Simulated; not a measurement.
# Ni_Si in SiC (P6_3mc), charge 0, part 2 of 2

How does the lattice of SiC (P6_3mc) respond to Ni_Si at charge 0, and which states lie at the filling edge? The model is a cell of 108 host atoms with 1 Si taken out and 1 Ni put in.

Plane-wave PAW DFT, r2SCAN; relaxation and single points of a defect supercell.

So far: The structure; Geometry, r2SCAN.

## Step 3: Single point on the relaxed structure

Level of this step: plane-wave PAW DFT, r2SCAN; single point of a neutral defect supercell on the structure relaxed with r2SCAN; PAW set soft_1.

The relaxed structure is kept and the sampling changed to a 2×2×2 shifted mesh. This run also reports how far each state near the gap is spread, and the spin density at the nuclei.

The sampling is now a 2×2×2 shifted mesh.

q0_M2.point/input.yaml

```yaml
crystal:
  checkpoint: "../q0_M2.relax.run"
  host: checkpoint
basis:
  ecutwfc: 500
  xc_grid: 2
hamiltonian:
  xc: r2scan
  pseudopotentials: { kind: paw, paw: { folder: soft_1 } }
kpoints:
  mp_grid: { grid: [2, 2, 2], shift: [0.5, 0.5, 0.5] }
magnetization:
  spin_polarized: true
  initial_magnetization: 2
  spin_locking: { lock_magnetization: hard }
scf:
  occupations: { method: fermi_dirac, width: 0.01 }
  max_iter: 100
output:
  forces: true
  eigenvalues: true
  charged_corrections:
    epsilon: [7.09, 7.09, 7.35]
    static_epsilon: [10.43, 10.43, 10.95]
    defect_position: [0.666667, 0.666667, 0.499722]
  eigenstates: { localisation: true }
  populations: true
  efg: {}
  band_densities: [{ bands: [v1, v1] }, { bands: [c1, c1] }]
  write_density: true
  write_potential: true
  volumetric_format: npy
checkpoint:
  read: "../q0_M2.relax.run"
  write: "../q0_M2.point.run"
  compress: false
  write_wavefunctions: false
  write_every: 100000
```

Launch:

```
$ dft run input.yaml --threads 4 --pin off --max-ram 15073MiB --backend cpu --events-out ev --progress --plain --runs-dir out
```

Numbers of over 12 decimals in the logs are rounded to 6 here.

What it wrote:

```text
[...]
crystal.checkpoint: the structure is that of <dir>, a `relax` run, at its step 7: its result, under r2scan at a charge of 0 e; 108 atoms read, 0 with a starting moment; crystal.structure_sha256 for this input is
[...]
Crystal: 108 atoms, lattice volume = 1116.095 Å³
Basis set: ecut = 500 eV, 28399 PW (Γ), exchange–correlation on 144×144×240 points (8 copies of the dense FFT grid, shifted against one another)
Bands: 332, of which v1, the nominal top of the filled ones, is band 223 counted from 1 (222 counted from 0)
Symmetry: 1 space group operations
[...]
k-points: 4 of 8 (time reversal used)
[...]
Stability of the state it starts from, as read at its close in the collinear treatment: not read, because the mixer in use, unlike msr1, does not test its closes by its own steps (another_mixer); its run was given moments
Starting moments: Σ|m| = 2 μB on 108 of 108 sites; this step starts from the density that it was given
[...]
SCF iter   1: F=—  HF=-53333.716872 eV  |F-HF|=—  |Δ(HF+E_count)|=         —  Δρ=2.71e-3 (↑2.71e-3 ↓1.78e-3)  dr2=1.74e-1  dr2_τ=1.97e-3  dr2_m=1.59e-2  M=2.000 μB ∫|m|=2.136 μB  β_m=1.20  ethr=4.13e-5  ⟨swp⟩=7.2  Hψ=19087  notcnv=0
[...]
spin=Collinear: Kerker preconditioning applied to the charge; magnetization (m = ρ↑ − ρ↓) channel mixes plain (no charge-response kernel on spin).
SCF iter   2: F=—  HF=-53333.728394 eV  |F-HF|=—  |Δ(HF+E_count)|=   1.15e-2  Δρ=1.80e-3 (↑1.80e-3 ↓1.47e-3)  dr2=1.22e-1  dr2_τ=3.39e-4  dr2_m=2.72e-3  M=2.000 μB ∫|m|=2.162 μB  β_m=1.20  ethr=3.90e-5  ⟨swp⟩=2.9  Hψ=5755  notcnv=0  κ⁻¹=1.0e0(r=1)
[...]
SCF iter  13: F=-53333.742490 eV  HF=-53333.742490 eV  |F-HF|=2.93e-8  |Δ(HF+E_count)|=   1.52e-7  Δρ=1.19e-6 (↑1.19e-6 ↓1.05e-6)  dr2=2.72e-8  dr2_τ=5.11e-10  dr2_m=4.06e-9  M=2.000 μB ∫|m|=2.166 μB  ethr=2.24e-11  ⟨swp⟩=12.8  Hψ=17128  notcnv=0
SCF 1 converged in 13 iterations: F = -53333.742490 eV  dr2 = 2.72e-8
[...]
this state was not tested for a lower state beside it, because the mixer in use, unlike msr1, does not test its closes by its own steps (another_mixer; see scf.mixing.algorithm and scf.lower_state_search)
SCF converged after 13 iterations
Magnetization: 2.0000 μB (224.0000 up, 222.0000 down)
Absolute magnetization: 2.1675 μB (∫|ρ↑−ρ↓|, with the PAW one-centre terms)
[...]
Per-site moments (μB) at R_I (Å): [(2.771299153539419e-5, 0.776175), (-0.000316438, 0.776507), (0.000124948, 0.776801), [... 105 left out ...]
Free energy (F): -53333.742490 eV
[...]
Internal energy: -53333.740456 eV  (E = F + TS)
E sigma→0 (E₀):  -53333.741473 eV
Entropy (-TS):   -0.002034 eV (-0.019 meV/atom)
Fermi energy:    10.082899 (↑ 10.082899, ↓ 9.921262) eV
[...]
--- Forces (eV/Å), atoms counted from 1 ---
  atom   1  Si     0.05206051    -0.02670059     0.05289194
  atom   2  Si    -0.01749413     0.01175608    -0.01633745
  [... 26 atoms left out ...]
  atom  29  Si     0.14272984     0.03601970     0.08686805
  [... 29 atoms left out ...]
  atom  59  C      0.60637384    -0.00593015     0.25481346
  [... 2 atoms left out ...]
  atom  62  Si     0.09938152    -0.06256279     0.02005373
  [... 8 atoms left out ...]
  atom  71  C     -0.26512838     0.14871595    -0.22872850
  [... 5 atoms left out ...]
  atom  77  Si    -0.15732536    -0.22508919     0.07839042
  [... 11 atoms left out ...]
  atom  89  Si     0.04281762    -0.13244529     0.08072942
  [... 9 atoms left out ...]
  atom  99  Si     0.06033799    -0.01752989     0.11208294
  [... 1 atom left out ...]
  atom 101  Ni    -0.07097607     0.04426957    -0.01670694
  [... 2 atoms left out ...]
  atom 104  C     -0.23662708     0.13712066    -0.15923761
  [... 2 atoms left out ...]
  atom 107  C      0.32040681    -0.53306226     0.26385485
  [... 1 atom left out ...]
  max |Σ_I F_I| component: 8.74e-2 eV/Å
--- PAW observables at the nuclei: V_zz in 10²¹ V/m², potentials from the cell's mean, atoms counted from 1 ---
  [... 56 lines on atoms farther from the defect left out ...]
  atom  29  Si V_zz =    +0.901217   η = 0.5385   by run symmetry: allowed
            electrostatic potential = -1361.456475 V   contact ρ = 12850.960998 e/Å³   contact ρ_s (e/Å³): all electrons +0.081040, valence +0.080672
  [... 58 lines on atoms farther from the defect left out ...]
  atom  59  C  V_zz =    +1.964522   η = 0.0860   by run symmetry: allowed
[...]
atom  62  Si V_zz =    +0.595380   η = 0.4640   by run symmetry: allowed
[...]
atom  71  C  V_zz =    +1.316570   η = 0.3709   by run symmetry: allowed
[...]
atom  77  Si V_zz =    +0.888180   η = 0.1650   by run symmetry: allowed
[...]
atom  89  Si V_zz =    +0.901794   η = 0.5296   by run symmetry: allowed
[...]
atom  99  Si V_zz =    +0.613909   η = 0.6281   by run symmetry: allowed
[...]
atom 101  Ni V_zz =    -5.236801   η = 0.3296   by run symmetry: allowed
[...]
atom 104  C  V_zz =    +0.713308   η = 0.0667   by run symmetry: allowed
[...]
atom 107  C  V_zz =    +1.902089   η = 0.0885   by run symmetry: allowed
[...]
--- Band table (eV; the first three rows and the last of 8) ---
[...]
[... further k-points left out ...]
--- Löwdin populations: 108 sites ---
  site symbol       q [e]    m [muB]
     0     Si      2.9320     0.0001
     1     Si      2.9334    -0.0005
  [... 26 atoms left out ...]
    28     Si      2.9680     0.0058
  [... 29 atoms left out ...]
    58      C      4.9009     0.1085
  [... 2 atoms left out ...]
    61     Si      2.9503    -0.0011
  [... 8 atoms left out ...]
    70      C      4.9250     0.2184
  [... 5 atoms left out ...]
    76     Si      2.9670     0.0009
  [... 11 atoms left out ...]
    88     Si      2.9682     0.0059
  [... 9 atoms left out ...]
    98     Si      2.9608     0.0050
  [... 1 atom left out ...]
   100     Ni     17.0128     0.9763
  [... 2 atoms left out ...]
   103      C      4.9828     0.2947
  [... 2 atoms left out ...]
   106      C      4.9043     0.1158
  [... 1 atom left out ...]
  spilling = 0.010001 (of n_electrons = 446.000000)
--- Band densities, each state counted as filled ---
  window                                       electrons  max residual (eV)  cut levels
  bands: [v1, v1]                    1.000000 + 1.000000             3.5e-4           0
  bands: [c1, c1]                    1.000000 + 1.000000             2.4e-4           0
```

Run time: 6.1 min. Hardware: 4 threads of Intel Xeon 6975P-C (Granite Rapids), shared host; peak memory 9.4 GiB.

In the SCF lines HF is the Harris–Foulkes energy and dr2 the Hartree energy of the density residual, in eV; the loop may stop once dr2 is under the threshold and the program's other checks hold. Hψ counts applications of the Hamiltonian.

Under r2SCAN at a 2×2×2 shifted mesh the largest force component on this structure is 0.61 eV/Å, so it isn't at rest in these settings.

States next to the filling edge at the first k-point, on the run's own zero (eigenstates.tsv). The participation number counts the atoms that a state is spread over, of 108; bands count from 0.

```tsv
spin	band	energy (eV)	occupation	participation	largest share on	share
down	216	8.760	1.00	58.4	Ni101	0.07
down	217	8.845	1.00	29.2	Ni101	0.15
down	218	8.891	1.00	45.5	Ni101	0.11
down	219	8.965	1.00	69.5	Ni101	0.05
down	220	9.013	1.00	64.6	Ni101	0.06
down	221	9.134	1.00	77.7	Ni101	0.03
down	222	10.500	0.00	4.0	Ni101	0.47
down	223	10.858	0.00	5.3	Ni101	0.39
down	224	10.909	0.00	5.4	Ni101	0.40
down	225	12.354	0.00	90.9	Si16	0.02
down	226	12.408	0.00	84.1	Si4	0.02
up	218	8.836	1.00	73.5	C56	0.02
up	219	8.917	1.00	71.3	C24	0.03
up	220	8.975	1.00	73.7	C91	0.03
up	221	9.089	1.00	77.2	C10	0.02
up	222	9.601	1.00	8.4	Ni101	0.27
up	223	9.861	1.00	9.5	Ni101	0.22
up	224	10.111	0.06	8.7	Ni101	0.25
up	225	12.335	0.00	93.0	Si16	0.02
up	226	12.370	0.00	93.0	Si4	0.02
up	227	12.618	0.00	94.3	Si3	0.02
up	228	12.655	0.00	83.5	Si15	0.03
```

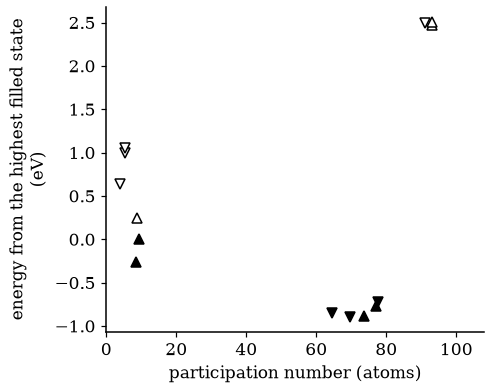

States next to the filling edge at the first k-point: energy against spread. Filled marks are occupied, open marks empty; triangles up and down are the spins.

Valence electrons by atom (Löwdin), nearest atoms first, with the excess over far atoms of the same element, which can also hold differences between inequivalent host sites (the log counts sites from 0):

```tsv
atom	distance from the centre (Å)	electrons	excess
Ni101	0.02	17.013	-
C107	1.93	4.904	-0.073
C59	1.94	4.901	-0.076
C104	1.95	4.983	0.006
C71	1.96	4.925	-0.052
Si29	3.05	2.968	0.026
Si89	3.06	2.968	0.026
Si62	3.07	2.950	0.009
```

The largest moments in the atoms' spheres: Ni101 1.00, C104 0.13, C71 0.10, C107 0.05, C59 0.05, C69 0.01 μB.

Contact couplings A = (2/3) μ0 ge μB gN μN ρs / (2S h), for each element's most abundant magnetic isotope:

```tsv
atom	isotope	distance from the centre (Å)	contact spin density (e/Å³)	A (MHz)
C104	13C	1.95	0.390	32.5
C71	13C	1.96	0.287	23.9
C107	13C	1.93	0.226	18.8
Ni101	61Ni	0.02	-0.632	18.7
C59	13C	1.94	0.217	18.0
C11	13C	4.74	0.104	8.7
C35	13C	4.74	0.104	8.7
C47	13C	4.74	0.101	8.4
Si53	29Si	3.10	0.102	-6.7
C69	13C	4.77	0.0790	6.6
```

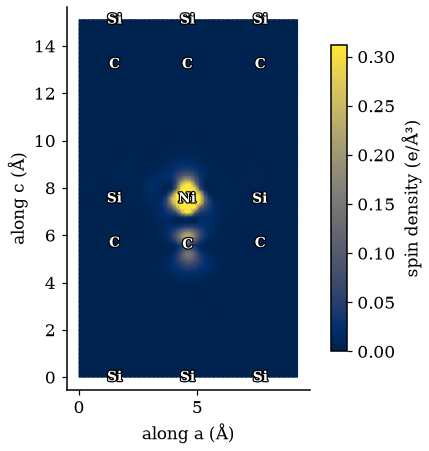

Spin density in the ac plane at fractional y = 0.667, through the centre, with atoms of Si and C and Ni within 0.45 Å of it.

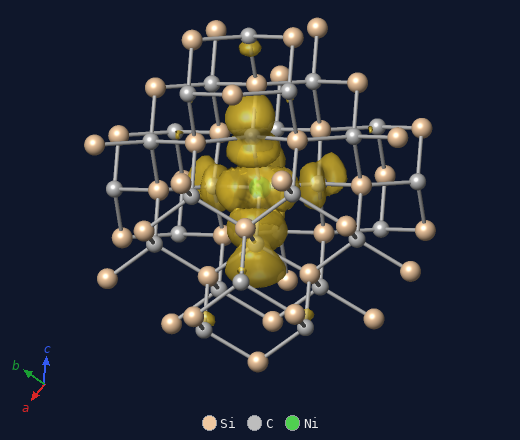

Surface of spin density = 0.017 e/Å³, which holds about 70 % of the integral of its size. Atoms within 5.5 Å of the centre are drawn.

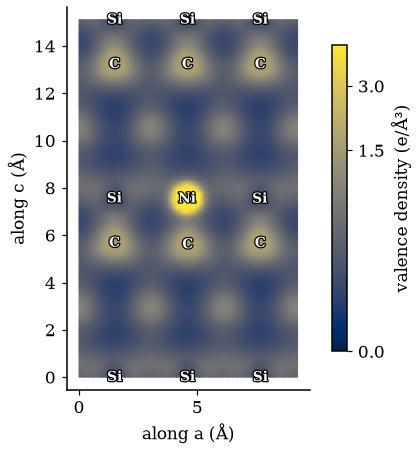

Valence density in the ac plane at fractional y = 0.667, through the centre, with atoms of Si and C and Ni within 0.45 Å of it. It is the smooth field of the valence electrons, not physical close to the nuclei. The colour scale is stretched toward low values.

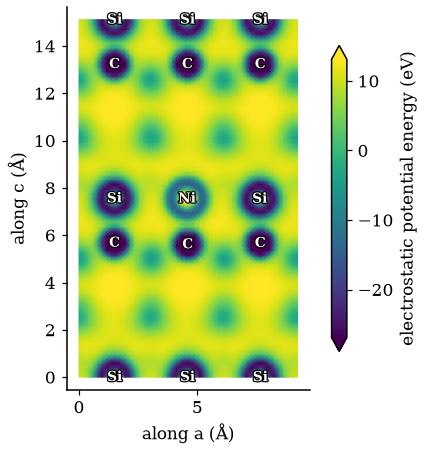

Electrostatic potential energy in the ac plane at fractional y = 0.667, through the centre, with atoms of Si and C and Ni within 0.45 Å of it. With pseudopotentials it is smooth inside the atoms' cores, unlike the true potential.

From the caveats of place-levels on the r2SCAN run of this state at a 2×2×2 shifted mesh, each cut to its opening words:

- charge 0 (2 μB): flagged: stability check not made

## Step 4: Outcome

| Quantity | Value |
| --- | --- |
| charge | 0 |
| total moment | 2.00 μB, locked in the input |
| energy gained in the first finished relaxation of this state as set up | 3.72 eV, from the randomly displaced start |
| largest displacement from the ideal sites | 0.08 Å |
| neighbours of Ni101 | C 1.94, C 1.95, C 1.95, C 1.95, Si 3.06, Si 3.06, Si 3.07, Si 3.07, Si 3.07, Si 3.08, Si 3.08, Si 3.09, Si 3.09, Si 3.09 Å |
| move of Ni101 off its site | 0.02 Å |
| states at the filling edge | filled in part |
| largest moment in an atom's sphere | 1.00 μB on Ni101 |

In words: At charge 0 the cell relaxes by 3.72 eV from its start (a figure that depends in part on that start) in its first finished relaxation; after the last one (r2SCAN) atoms stand up to 0.08 Å from the ideal sites. place-levels (r2SCAN) holds charge 0 at 2 μB (lowest) and 0 μB (0.43 eV over the lowest), and puts (+1/0) at 0.31 eV and (0/−1) at 1.15 eV above the valence top, with a gap of 2.37 eV. The energy fell by 3.721 eV from the randomly displaced start; against the sites as typed, C71 ends farthest off, by 0.08 Å, once the mean shift is taken out. Under r2SCAN at a 2×2×2 shifted mesh, some levels at the filling edge are filled in part, under a smearing of 0.01 eV. What this leaves open: r2SCAN makes the gap too small and tends to spread out bound carriers; force components of up to 0.61 eV/Å remain in a run at the final settings.

[Logs are printed without paths, hosts, clocks, repeated set-up lines and the standing remarks that a program may print on its own settings, such as how far it seeks lower states.]

[Hosts, paths, dates, database ids (printed as entryN), source tags and the programs' standing remarks are cut or masked in the printed files.]

[A defect's name tells the site on which it was built; relaxed atoms can leave that site.]

[For some hosts the program warned that the k-mesh of the response run may be too coarse for force constants and the static dielectric constant; such warnings are not shown here.]
